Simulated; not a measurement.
**Geometry relaxation, with input and output: Ta$_{4}$Ru$_{4}$H (part 1 of 2)**

The run: geometry relaxation of Ta$_{4}$Ru$_{4}$H (9 atoms in the cell). Method and program: DFT PBE, scalar-relativistic, plane waves, PAW, no spin polarisation.

The structure derives from an entry of the Crystallography Open Database. It belongs to a series of runs on one base structure; here: 1 H put on empty site 2 of 4 host cells, relaxed. Figures and captions count atoms from 1; the log counts them from 0 in places.

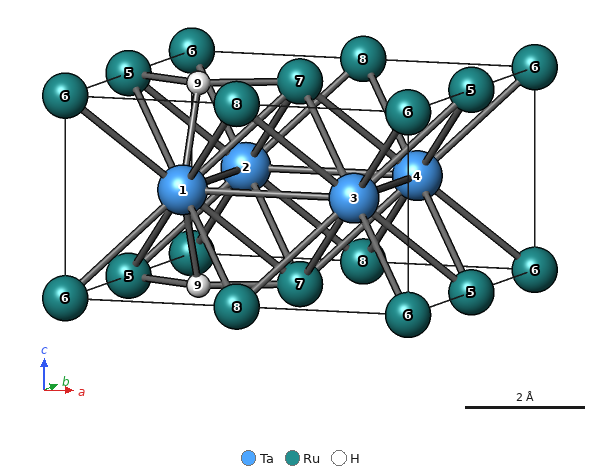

Fig. 1: The structure as given in the input (ball-and-stick view of the cell of the calculation, seen slightly off an axis; atoms are numbered from 1 in the order of the input).

### Input file
```yaml
crystal:
  lattice:
    - [6.1840100189, 0.0, 0.0]
    - [0.0, 6.1840100189, 0.0]
    - [0.0, 0.0, 3.4581109503]
  atoms:
    - { symbol: Ta, position: [0.25, 0.25, 0.5] }
    - { symbol: Ta, position: [0.25, 0.75, 0.5] }
    - { symbol: Ta, position: [0.75, 0.25, 0.5] }
    - { symbol: Ta, position: [0.75, 0.75, 0.5] }
    - { symbol: Ru, position: [0.0, 0.5, 0.0] }
    - { symbol: Ru, position: [0.0, 0.0, 0.0] }
    - { symbol: Ru, position: [0.5, 0.5, 0.0] }
    - { symbol: Ru, position: [0.5, 0.0, 0.0] }
    - { symbol: H, position: [0.25, 0.375, 0.0] }
basis:
  ecutwfc: 420
kpoints:
  mp_grid: { grid: [4, 4, 6] }
hamiltonian:
  xc: pbe
scf:
  occupations: { method: gaussian, width: 0.1 }
output:
  forces: true
  stress: true
  eigenvalues: true
relax:
  adjacent_minimum: "off"
  f_tol: 0.0325
  max_steps: 70
  cell: { stress_tol: 0.24 }
```

Launch command:
```bash
dft run input.yaml --threads 2 --pin off --max-ram 5120MiB --backend cpu --events-out ev --progress --plain --runs-dir out
```

### What the program printed
```
Engine: dft, x86_64-unknown-linux-gnu
Pseudopotentials: kind: paw
Pseudopotential: Ta, paw, valence charge 13, recommended cutoff 420 eV (normal), Ta.paw
Pseudopotential: Ru, paw, valence charge 16, recommended cutoff 420 eV (normal), Ru.paw
Pseudopotential: H, paw, valence charge 1, recommended cutoff 420 eV (normal), H.paw
Functional definition: PBE
  parameter kappa = 0.804
  parameter beta = 0.06672455060314922
  exchange = pbe_x(kappa = kappa, mu = beta*pi^2/3)
  correlation = pbe_c(beta = beta)
Crystal: 9 atoms, lattice volume = 132.245 Å³
Basis set: ecut = 420 eV, 2591 PW (Γ), exchange–correlation on 90×90×48 points (8 copies of the dense FFT grid, shifted against one another)
Bands: 71, of which v1, the nominal top of the filled ones, is band 59 counted from 1 (58 counted from 0)
Symmetry: 4 space group operations
Space group: Pmm2 (ITA 25), of the structure as read, at distance tolerance 5.1e-5 Å
k-points: 36 of 96 (time reversal used)
Non-local potential: Ta, projectors of the file, l = 0: 3, l = 1: 2, l = 2: 2, l = 3: 1
Non-local potential: Ru, projectors of the file, l = 0: 3, l = 1: 2, l = 2: 2, l = 3: 1
Non-local potential: H, projectors of the file, l = 0: 2, l = 1: 1
PAW form: soft (Blöchl's): semilocal exchange-correlation on the pseudo side does not see the compensation charge
PAW one-centre angular grid: Ta, 590 points (default); XC on 64 Gauss nodes
PAW one-centre angular grid: Ru, 590 points (default); XC on 64 Gauss nodes
PAW one-centre angular grid: H, 110 points (default); XC on 64 Gauss nodes
Initial density: superposition of atomic densities (neutral atoms: chi_scale 0, normalization atom), corrected by the library's trained network
Initial wavefunctions: pseudopotential atomic-orbital guess
Functional: x = pbe(κ = 0.804, μ = 0.2195149727645171), c = pbe(β = 0.06672455060314922)
SCF iter   1: F=—  HF=-63261.179513 eV  |F-HF|=—  |Δ(HF+E_count)|=         —  Δρ=5.32e-3  dr2=3.60e-2  ethr=1.77e-3  ⟨swp⟩=4.7  Hψ=8103  notcnv=0
preconditioner: auto → Kerker (q_TF=auto, 2.673 Å⁻¹)  [metal: Δε(μ)=0.009 eV  Ē_g=4.702 eV  σ=0.100 eV  W_gap=0.05  n_scr=38 (ndim 8)  ℏωp=23.5 eV  f_vac=0.000  D(μ)=10.67/eV (n_scr^D=128)]
SCF iter   2: F=—  HF=-63261.178640 eV  |F-HF|=—  |Δ(HF+E_count)|=   8.74e-4  Δρ=2.60e-3  dr2=1.01e-2  ethr=3.08e-5  ⟨swp⟩=2.0  Hψ=3424  notcnv=0
SCF iter   3: F=—  HF=-63261.177407 eV  |F-HF|=—  |Δ(HF+E_count)|=   1.23e-3  Δρ=4.35e-4  dr2=3.90e-4  ethr=8.61e-6  ⟨swp⟩=2.0  Hψ=3242  notcnv=0
SCF iter   4: F=—  HF=-63261.177335 eV  |F-HF|=—  |Δ(HF+E_count)|=   7.26e-5  Δρ=9.96e-5  dr2=1.38e-5  ethr=3.33e-7  ⟨swp⟩=2.0  Hψ=4509  notcnv=0
SCF iter   5: F=—  HF=-63261.177447 eV  |F-HF|=—  |Δ(HF+E_count)|=   1.12e-4  Δρ=3.55e-5  dr2=1.96e-6  ethr=1.18e-8  ⟨swp⟩=2.0  Hψ=3542  notcnv=0
SCF iter   6: F=-63261.177447 eV  HF=-63261.177447 eV  |F-HF|=4.43e-8  |Δ(HF+E_count)|=   2.38e-7  Δρ=8.00e-6  dr2=9.11e-8  ethr=8.55e-11  ⟨swp⟩=7.3  Hψ=11122  notcnv=0
SCF 1 converged in 6 iterations: F = -63261.177447 eV  dr2 = 9.11e-8
  greatest PAW one-centre occupation: 0.999 electrons in one spin orbital (limit 2), on the Ta atom at site 0 (counted from 0), in its partial waves of l = 0
relax step   1: F+E_penalty+E_count = -63261.17744660 eV  Δ(F+E_penalty+E_count) = +0.000e0 eV  max|allowed force component| = 1.344e0 eV/Å  Δτ_max = 0.0000 Å  P = -2.206 GPa  Ω = 132.245 Å³  (6 SCF iters, dr2 threshold 1.00e-7 eV, accepted)
Crystal: 9 atoms, lattice volume = 125.263 Å³
Basis set: ecut = 420 eV, 2445 PW (Γ), exchange–correlation on 90×90×48 points (8 copies of the dense FFT grid, shifted against one another)
Initial density: handed on by an earlier stage of this run
Initial wavefunctions: those handed on with the density
iter 1 solved again at ethr=2.25e-3 eV; its pass at ethr=3.10e-3 eV (dr2=2.63e0 eV) is discarded
SCF iter   1: F=—  HF=-63261.242423 eV  |F-HF|=—  |Δ(HF+E_count)|=         —  Δρ=3.01e-2  dr2=2.63e0  ethr=2.25e-3  ⟨swp⟩=1.0  Hψ=13254  notcnv=0
preconditioner: auto → Kerker (q_TF=auto, 2.697 Å⁻¹)  [metal: Δε(μ)=0.020 eV  Ē_g=4.907 eV  σ=0.100 eV  W_gap=0.11  n_scr=38 (ndim 8)  ℏωp=24.2 eV  f_vac=0.000  D(μ)=8.01/eV (n_scr^D=78)]
SCF iter   2: F=—  HF=-63261.057679 eV  |F-HF|=—  |Δ(HF+E_count)|=   1.85e-1  Δρ=1.57e-2  dr2=8.27e-1  ethr=2.25e-3  ⟨swp⟩=1.0  Hψ=2557  notcnv=0
SCF iter   3: F=—  HF=-63260.962127 eV  |F-HF|=—  |Δ(HF+E_count)|=   9.56e-2  Δρ=2.72e-3  dr2=2.72e-2  ethr=7.07e-4  ⟨swp⟩=2.3  Hψ=3198  notcnv=0  defer=16
SCF iter   4: F=—  HF=-63260.957249 eV  |F-HF|=—  |Δ(HF+E_count)|=   4.88e-3  Δρ=7.80e-4  dr2=1.28e-3  ethr=2.33e-5  ⟨swp⟩=2.2  Hψ=4630  notcnv=0  defer=17
SCF iter   5: F=—  HF=-63260.957072 eV  |F-HF|=—  |Δ(HF+E_count)|=   1.77e-4  Δρ=2.40e-4  dr2=7.77e-5  ethr=1.10e-6  ⟨swp⟩=2.0  Hψ=3860  notcnv=0  defer=17
SCF iter   6: F=—  HF=-63260.956950 eV  |F-HF|=—  |Δ(HF+E_count)|=   1.21e-4  Δρ=5.85e-5  dr2=4.31e-6  ethr=6.64e-8  ⟨swp⟩=2.0  Hψ=3932  notcnv=0  defer=17
SCF iter   7: F=-63260.956950 eV  HF=-63260.956950 eV  |F-HF|=1.13e-7  |Δ(HF+E_count)|=   5.47e-8  Δρ=1.76e-5  dr2=2.82e-7  ethr=7.69e-10  ⟨swp⟩=9.1  Hψ=10030  notcnv=0
SCF 2 converged in 7 iterations: F = -63260.956950 eV  dr2 = 2.82e-7
  greatest PAW one-centre occupation: 0.999 electrons in one spin orbital (limit 2), on the Ta atom at site 3 (counted from 0), in its partial waves of l = 0
relax step   2: F+E_penalty+E_count = -63260.95695024 eV  Δ(F+E_penalty+E_count) = +2.205e-1 eV  max|allowed force component| = 1.838e0 eV/Å  Δτ_max = 0.1421 Å  P = +13.001 GPa  Ω = 125.263 Å³  energy of the carried Pulay correction = +3.787e-3 eV  (7 SCF iters, dr2 threshold 9.00e-7 eV, rejected (line search))
Crystal: 9 atoms, lattice volume = 130.943 Å³
Basis set: ecut = 420 eV, 2575 PW (Γ), exchange–correlation on 90×90×48 points (8 copies of the dense FFT grid, shifted against one another)
iter 1 solved again at ethr=1.30e-3 eV; its pass at ethr=3.10e-3 eV (dr2=1.52e0 eV) is discarded
SCF iter   1: F=—  HF=-63261.625968 eV  |F-HF|=—  |Δ(HF+E_count)|=         —  Δρ=2.04e-2  dr2=1.52e0  ethr=1.30e-3  ⟨swp⟩=1.0  Hψ=12811  notcnv=0
preconditioner: auto → Kerker (q_TF=auto, 2.678 Å⁻¹)  [metal: Δε(μ)=0.019 eV  Ē_g=4.778 eV  σ=0.100 eV  W_gap=0.11  n_scr=38 (ndim 8)  ℏωp=23.6 eV  f_vac=0.000  D(μ)=9.06/eV (n_scr^D=86)]
SCF iter   2: F=—  HF=-63261.529636 eV  |F-HF|=—  |Δ(HF+E_count)|=   9.63e-2  Δρ=9.89e-3  dr2=4.31e-1  ethr=1.30e-3  ⟨swp⟩=1.0  Hψ=2556  notcnv=0
SCF iter   3: F=—  HF=-63261.484235 eV  |F-HF|=—  |Δ(HF+E_count)|=   4.54e-2  Δρ=2.01e-3  dr2=1.61e-2  ethr=3.68e-4  ⟨swp⟩=1.8  Hψ=2709  notcnv=0
SCF iter   4: F=—  HF=-63261.481824 eV  |F-HF|=—  |Δ(HF+E_count)|=   2.41e-3  Δρ=4.89e-4  dr2=5.23e-4  ethr=1.37e-5  ⟨swp⟩=2.0  Hψ=3451  notcnv=0  defer=1
SCF iter   5: F=—  HF=-63261.481756 eV  |F-HF|=—  |Δ(HF+E_count)|=   6.81e-5  Δρ=1.57e-4  dr2=3.53e-5  ethr=4.47e-7  ⟨swp⟩=2.0  Hψ=4636  notcnv=0  defer=1
SCF iter   6: F=—  HF=-63261.481790 eV  |F-HF|=—  |Δ(HF+E_count)|=   3.41e-5  Δρ=3.72e-5  dr2=2.10e-6  ethr=3.01e-8  ⟨swp⟩=2.0  Hψ=3879  notcnv=0  defer=1
SCF iter   7: F=—  HF=-63261.481791 eV  |F-HF|=—  |Δ(HF+E_count)|=   1.08e-6  Δρ=1.15e-5  dr2=1.32e-7  ethr=1.80e-9  ⟨swp⟩=2.4  Hψ=4341  notcnv=0  defer=1
SCF iter   8: F=—  HF=-63261.481791 eV  |F-HF|=—  |Δ(HF+E_count)|=   1.96e-8  Δρ=2.39e-6  dr2=7.97e-9  ethr=1.13e-10  ⟨swp⟩=2.0  Hψ=3783  notcnv=0  defer=1
SCF iter   9: F=-63261.481791 eV  HF=-63261.481791 eV  |F-HF|=1.75e-10  |Δ(HF+E_count)|=  4.87e-10  Δρ=5.37e-7  dr2=3.27e-10  ethr=1.77e-12  ⟨swp⟩=6.8  Hψ=9159  notcnv=0
SCF 3 converged in 9 iterations: F = -63261.481791 eV  dr2 = 3.27e-10
relax step   3: F+E_penalty+E_count = -63261.48179121 eV  Δ(F+E_penalty+E_count) = -3.043e-1 eV  max|allowed force component| = 3.424e-1 eV/Å  Δτ_max = 0.0631 Å  P = -0.341 GPa  Ω = 130.943 Å³  energy of the carried Pulay correction = +6.910e-4 eV  (9 SCF iters, accepted)
Crystal: 9 atoms, lattice volume = 131.466 Å³
Basis set: ecut = 420 eV, 2551 PW (Γ), exchange–correlation on 90×90×48 points (8 copies of the dense FFT grid, shifted against one another)
iter 1 solved again at ethr=8.39e-6 eV; its pass at ethr=3.10e-3 eV (dr2=9.82e-3 eV) is discarded
SCF iter   1: F=—  HF=-63261.492673 eV  |F-HF|=—  |Δ(HF+E_count)|=         —  Δρ=2.71e-3  dr2=1.13e-2  ethr=8.39e-6  ⟨swp⟩=2.0  Hψ=12715  notcnv=0
preconditioner: auto → Kerker (q_TF=auto, 2.676 Å⁻¹)  [metal: Δε(μ)=0.007 eV  Ē_g=4.710 eV  σ=0.100 eV  W_gap=0.04  n_scr=38 (ndim 8)  ℏωp=23.6 eV  f_vac=0.000  D(μ)=9.11/eV (n_scr^D=88)]
SCF iter   2: F=—  HF=-63261.491581 eV  |F-HF|=—  |Δ(HF+E_count)|=   1.09e-3  Δρ=1.38e-3  dr2=2.66e-3  ethr=8.39e-6  ⟨swp⟩=1.1  Hψ=2560  notcnv=0
SCF iter   3: F=—  HF=-63261.491229 eV  |F-HF|=—  |Δ(HF+E_count)|=   3.52e-4  Δρ=2.19e-4  dr2=7.34e-5  ethr=2.27e-6  ⟨swp⟩=2.0  Hψ=3318  notcnv=0
SCF iter   4: F=—  HF=-63261.491176 eV  |F-HF|=—  |Δ(HF+E_count)|=   5.37e-5  Δρ=3.55e-5  dr2=1.70e-6  ethr=6.27e-8  ⟨swp⟩=2.0  Hψ=3489  notcnv=0
iter 5 did not close the SCF: its close was put off for the readings that it lacked (scf_convergence_deferred on its scf_iter line)
SCF iter   5: F=-63261.491176 eV  HF=-63261.491176 eV  |F-HF|=7.86e-8  |Δ(HF+E_count)|=   1.09e-7  Δρ=9.00e-6  dr2=1.25e-7  ethr=1.45e-9  ⟨swp⟩=2.1  Hψ=4615  notcnv=0
SCF iter   6: F=-63261.491176 eV  HF=-63261.491176 eV  |F-HF|=5.97e-9  |Δ(HF+E_count)|=   2.62e-8  Δρ=2.72e-6  dr2=9.15e-9  ethr=1.07e-10  ⟨swp⟩=2.6  Hψ=7823  notcnv=0
SCF 4 converged in 6 iterations: F = -63261.491176 eV  dr2 = 9.15e-9
relax step   4: F+E_penalty+E_count = -63261.49117564 eV  Δ(F+E_penalty+E_count) = -9.384e-3 eV  max|allowed force component| = 1.677e-1 eV/Å  Δτ_max = 0.0124 Å  P = -1.308 GPa  Ω = 131.466 Å³  energy of the carried Pulay correction = +4.123e-4 eV  (6 SCF iters, dr2 threshold 9.00e-7 eV, accepted)
Crystal: 9 atoms, lattice volume = 130.661 Å³
iter 1 solved again at ethr=9.13e-6 eV; its pass at ethr=3.10e-3 eV (dr2=1.07e-2 eV) is discarded
SCF iter   1: F=—  HF=-63261.499425 eV  |F-HF|=—  |Δ(HF+E_count)|=         —  Δρ=2.12e-3  dr2=1.03e-2  ethr=9.13e-6  ⟨swp⟩=2.0  Hψ=10983  notcnv=0
preconditioner: auto → Kerker (q_TF=auto, 2.679 Å⁻¹)  [metal: Δε(μ)=0.017 eV  Ē_g=4.737 eV  σ=0.100 eV  W_gap=0.10  n_scr=38 (ndim 8)  ℏωp=23.6 eV  f_vac=0.000  D(μ)=9.25/eV (n_scr^D=92)]
SCF iter   2: F=—  HF=-63261.498458 eV  |F-HF|=—  |Δ(HF+E_count)|=   9.67e-4  Δρ=9.93e-4  dr2=2.31e-3  ethr=8.76e-6  ⟨swp⟩=1.0  Hψ=2557  notcnv=0
SCF iter   3: F=—  HF=-63261.498123 eV  |F-HF|=—  |Δ(HF+E_count)|=   3.35e-4  Δρ=1.92e-4  dr2=1.08e-4  ethr=1.98e-6  ⟨swp⟩=1.8  Hψ=2852  notcnv=0
SCF iter   4: F=—  HF=-63261.498102 eV  |F-HF|=—  |Δ(HF+E_count)|=   2.11e-5  Δρ=4.14e-5  dr2=4.29e-6  ethr=9.25e-8  ⟨swp⟩=2.0  Hψ=3208  notcnv=0
iter 5 did not close the SCF: its close was put off for the readings that it lacked (scf_convergence_deferred on its scf_iter line)
SCF iter   5: F=-63261.498101 eV  HF=-63261.498101 eV  |F-HF|=1.79e-7  |Δ(HF+E_count)|=   6.87e-7  Δρ=1.05e-5  dr2=2.34e-7  ethr=3.67e-9  ⟨swp⟩=2.0  Hψ=4289  notcnv=0
SCF iter   6: F=-63261.498101 eV  HF=-63261.498101 eV  |F-HF|=6.13e-9  |Δ(HF+E_count)|=   4.02e-8  Δρ=2.27e-6  dr2=9.43e-9  ethr=2.00e-10  ⟨swp⟩=2.8  Hψ=8470  notcnv=0
SCF 5 converged in 6 iterations: F = -63261.498101 eV  dr2 = 9.43e-9
relax step   5: F+E_penalty+E_count = -63261.49810098 eV  Δ(F+E_penalty+E_count) = -6.925e-3 eV  max|allowed force component| = 5.876e-2 eV/Å  Δτ_max = 0.0113 Å  P = +0.227 GPa  Ω = 130.661 Å³  energy of the carried Pulay correction = +8.415e-4 eV  (6 SCF iters, dr2 threshold 9.00e-7 eV, accepted)
Crystal: 9 atoms, lattice volume = 130.786 Å³
iter 1 solved again at ethr=8.38e-7 eV; its pass at ethr=3.10e-3 eV (dr2=9.80e-4 eV) is discarded
SCF iter   1: F=—  HF=-63261.499136 eV  |F-HF|=—  |Δ(HF+E_count)|=         —  Δρ=1.27e-3  dr2=9.93e-4  ethr=8.38e-7  ⟨swp⟩=3.2  Hψ=11016  notcnv=0
preconditioner: auto → Kerker (q_TF=auto, 2.678 Å⁻¹)  [metal: Δε(μ)=0.015 eV  Ē_g=4.738 eV  σ=0.100 eV  W_gap=0.09  n_scr=38 (ndim 8)  ℏωp=23.6 eV  f_vac=0.000  D(μ)=9.20/eV (n_scr^D=88)]
SCF iter   2: F=—  HF=-63261.499042 eV  |F-HF|=—  |Δ(HF+E_count)|=   9.42e-5  Δρ=7.12e-4  dr2=3.12e-4  ethr=8.38e-7  ⟨swp⟩=1.0  Hψ=2556  notcnv=0
SCF iter   3: F=—  HF=-63261.499012 eV  |F-HF|=—  |Δ(HF+E_count)|=   2.99e-5  Δρ=8.26e-5  dr2=6.35e-6  ethr=2.67e-7  ⟨swp⟩=2.2  Hψ=3614  notcnv=0
SCF iter   4: F=—  HF=-63261.499018 eV  |F-HF|=—  |Δ(HF+E_count)|=   5.32e-6  Δρ=1.48e-5  dr2=2.16e-7  ethr=5.43e-9  ⟨swp⟩=2.2  Hψ=4147  notcnv=0
iter 5 did not close the SCF: its close was put off for the readings that it lacked (scf_convergence_deferred on its scf_iter line)
SCF iter   5: F=-63261.499018 eV  HF=-63261.499018 eV  |F-HF|=5.21e-9  |Δ(HF+E_count)|=   1.95e-8  Δρ=3.25e-6  dr2=1.22e-8  ethr=1.85e-10  ⟨swp⟩=2.2  Hψ=4184  notcnv=0
SCF iter   6: F=-63261.499018 eV  HF=-63261.499018 eV  |F-HF|=1.89e-10  |Δ(HF+E_count)|=   1.99e-9  Δρ=8.10e-7  dr2=5.47e-10  ethr=1.04e-11  ⟨swp⟩=2.1  Hψ=7500  notcnv=0
SCF 6 converged in 6 iterations: F = -63261.499018 eV  dr2 = 5.47e-10
relax step   6: F+E_penalty+E_count = -63261.49901763 eV  Δ(F+E_penalty+E_count) = -9.166e-4 eV  max|allowed force component| = 2.362e-2 eV/Å  Δτ_max = 0.0135 Å  P = -0.039 GPa  Ω = 130.786 Å³  energy of the carried Pulay correction = +7.749e-4 eV  (6 SCF iters, dr2 threshold 2.22e-7 eV, accepted)
Initial wavefunctions: pseudopotential atomic-orbital guess (no wavefunctions were taken with the density)
iter 1 solved again at ethr=7.52e-8 eV; its pass at ethr=3.10e-3 eV (dr2=8.80e-5 eV) is discarded
SCF iter   1: F=—  HF=-63261.498441 eV  |F-HF|=—  |Δ(HF+E_count)|=         —  Δρ=1.68e-4  dr2=2.33e-6  ethr=7.52e-8  ⟨swp⟩=3.9  Hψ=15475  notcnv=0
preconditioner: auto → Kerker (q_TF=auto, 2.678 Å⁻¹)  [metal: Δε(μ)=0.009 eV  Ē_g=4.737 eV  σ=0.100 eV  W_gap=0.05  n_scr=38 (ndim 8)  ℏωp=23.6 eV  f_vac=0.000  D(μ)=9.20/eV (n_scr^D=88)]
SCF iter   2: F=—  HF=-63261.498484 eV  |F-HF|=—  |Δ(HF+E_count)|=   4.36e-5  Δρ=8.52e-5  dr2=5.45e-7  ethr=1.99e-9  ⟨swp⟩=2.0  Hψ=2957  notcnv=0
SCF iter   3: F=—  HF=-63261.498496 eV  |F-HF|=—  |Δ(HF+E_count)|=   1.21e-5  Δρ=5.97e-6  dr2=8.50e-9  ethr=4.66e-10  ⟨swp⟩=2.1  Hψ=3851  notcnv=0
iter 4 did not close the SCF: its close was put off for the readings that it lacked (scf_convergence_deferred on its scf_iter line)
SCF iter   4: F=-63261.498496 eV  HF=-63261.498496 eV  |F-HF|=1.46e-11  |Δ(HF+E_count)|=   3.54e-8  Δρ=6.39e-7  dr2=1.57e-10  ethr=7.26e-12  ⟨swp⟩=2.1  Hψ=4225  notcnv=0
iter 5 did not close the SCF: its close was put off for the readings that it lacked (scf_convergence_deferred on its scf_iter line)
SCF iter   5: F=-63261.498496 eV  HF=-63261.498496 eV  |F-HF|=2.18e-11  |Δ(HF+E_count)|=  3.64e-11  Δρ=1.39e-7  dr2=1.67e-11  ethr=1.00e-12  ⟨swp⟩=1.1  Hψ=2558  notcnv=0
iter 6 did not close the SCF: its close was put off for the readings that it lacked (scf_convergence_deferred on its scf_iter line)
SCF iter   6: F=-63261.498496 eV  HF=-63261.498496 eV  |F-HF|=0.00e0  |Δ(HF+E_count)|=  7.28e-12  Δρ=2.98e-8  dr2=1.14e-12  ethr=1.00e-12  ⟨swp⟩=1.0  Hψ=2556  notcnv=0
iter 7 did not close the SCF: its close was put off for the readings that it lacked (scf_convergence_deferred on its scf_iter line)
SCF iter   7: F=-63261.498496 eV  HF=-63261.498496 eV  |F-HF|=0.00e0  |Δ(HF+E_count)|=    0.00e0  Δρ=8.92e-9  dr2=9.07e-14  ethr=1.00e-12  ⟨swp⟩=1.0  Hψ=2556  notcnv=0
SCF iter   8: F=-63261.498496 eV  HF=-63261.498496 eV  |F-HF|=2.18e-11  |Δ(HF+E_count)|=  1.46e-11  Δρ=1.69e-9  dr2=3.68e-15  ethr=1.00e-12  ⟨swp⟩=1.9  Hψ=5405  notcnv=0
SCF 7 converged in 8 iterations: F = -63261.498496 eV  dr2 = 3.68e-15
relax step   7: F+E_penalty+E_count = -63261.49849627 eV  Δ(F+E_penalty+E_count) = +5.214e-4 eV  max|allowed force component| = 2.403e-2 eV/Å  Δτ_max = 0.0000 Å  P = -0.037 GPa  Ω = 130.786 Å³  stress off target by 8.21e-2 GPa  SCF on the basis re-selected at this cell (its energy is not comparable with the rows above)  (8 SCF iters)
```

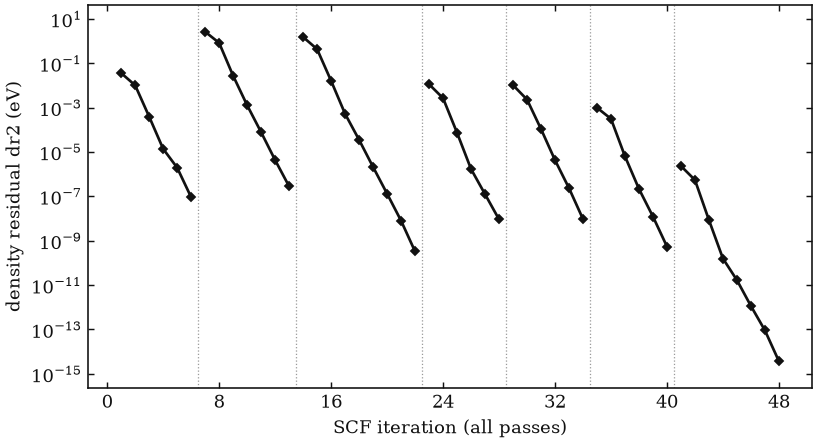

Fig. 2: Convergence of the self-consistent field: density residual dr2 against the SCF iteration. The dotted lines part the SCF passes of the relaxation: geometry steps, rejected trials and re-solves on a re-selected basis. The 7 passes take 6 to 9 iterations each, 48 in all.

Cost: the PBE cell relaxation behind this (9 atoms in its input) took 70 s of wall time on 2 threads of Intel Xeon Platinum 8488C (Sapphire Rapids), with a peak memory of 0.66 GiB. The machine was shared, so the time is rough. The program was a development build.
